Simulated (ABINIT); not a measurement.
Two runs on F (C2/m).

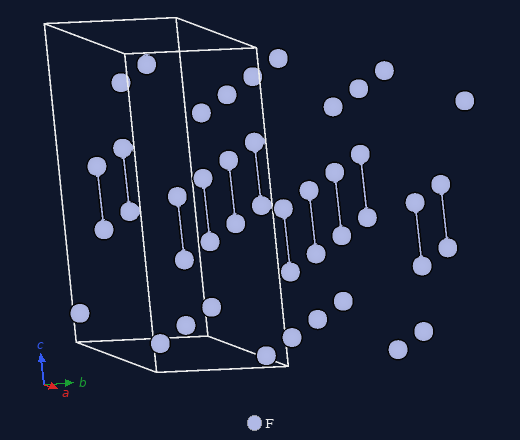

The structure (fluorine light blue). Bonds to atoms that aren't drawn are left out. 2×2×1 conventional cells are drawn. Some periodic images of atoms are drawn too.

Symmetry: C2/m, No. 12, monoclinic system. The conventional cell has a = 5.301 Å, b = 3.035 Å, c = 7.047 Å, α = 90.00°, β = 107.37°, γ = 90.00°. Nearest to F lie 1 F at 1.41 Å. Nearest to F lie 1 F at 1.41 Å.

```
F
1.0
     2.65049   -1.51732    0.00000
     2.65049    1.51732    0.00000
    -2.10342    0.00000    6.72611
F
4
Direct
  0.50450 0.50450 0.40085
  0.08536 0.08536 0.09860
  0.49550 0.49550 0.59915
  0.91464 0.91464 0.90140
```

The cell and positions are those that the Materials Project relaxed with its own functionals (PBE, PBE+U or r2SCAN), kept fixed.

The first (ABINIT, G0W0 on LDA, norm-conserving files, 4×4×2 mesh, 49 bands, screening to 106.1 eV, Godby-Needs plasmon pole) moved the gap on the mesh from 2.16 eV to 7.99 eV.

**Question.** What gap does the second give (ABINIT, evGW0 on LDA, norm-conserving files, 4×4×2 mesh, 49 bands, screening to 106.1 eV, Godby-Needs plasmon pole, carried to self-consistency)?

9.08 eV, that is +1.09 eV from the first. Updating the levels in G widens the gap a little.

The 4×4×2 mesh is coarse for this cell, which bears on the long-range parts of exchange and screening.

Wall times in the study that this comes from, which may hold more runs than are used here (ABINIT, LDA, F, 4 atoms, cutoff 36 Ha), all on 8 MPI ranks of Arm Neoverse V1, shared host:

| run | k-mesh | bands | screening cutoff | frequencies | runs | wall time |
| --- | --- | --- | --- | --- | --- | --- |
| SCF | 8×8×4 | – | – | – | 1 | 23 s |
| states at fixed density | 4×4×2 | 53 | – | – | 1 | 7 s |
| screening | 4×4×2 | 49 | 3.9 Ha | plasmon pole | 1 | 10 s |
| G0W0 self-energy | 4×4×2 | 49 | 3.9 Ha | plasmon pole | 1 | 2.7 s |
| evGW0 self-energy, one cycle | 4×4×2 | 49 | 3.9 Ha | plasmon pole | 4 | 46 s each |

Each time is that of one step. Some steps read the files of earlier runs, which need not all be listed here.

[Paths, hosts, dates, memory and timing lines, banners, echoed tables and standing remarks are left out of the program output.]

[Logs are printed without paths, hosts, clocks, repeated set-up lines and the standing remarks that a program may print on its own settings, such as how far it seeks lower states.]

[Runs of the session that timed out or met a known fault of the program may be left out.]

[Hosts, paths, dates, database ids (printed as entryN), source tags and the programs' standing remarks are cut or masked in the printed files.]

[G0W0 gaps are taken among the corrected bands and points alone; a level outside them can change the order at an edge.]

[Where the unnamed code stands beside ABINIT at settings called matched, ABINIT's density can come from a denser mesh and the files from another edition; pairs whose starting gaps differed by over 0.03 eV were left out, so agreement reads better than it is.]
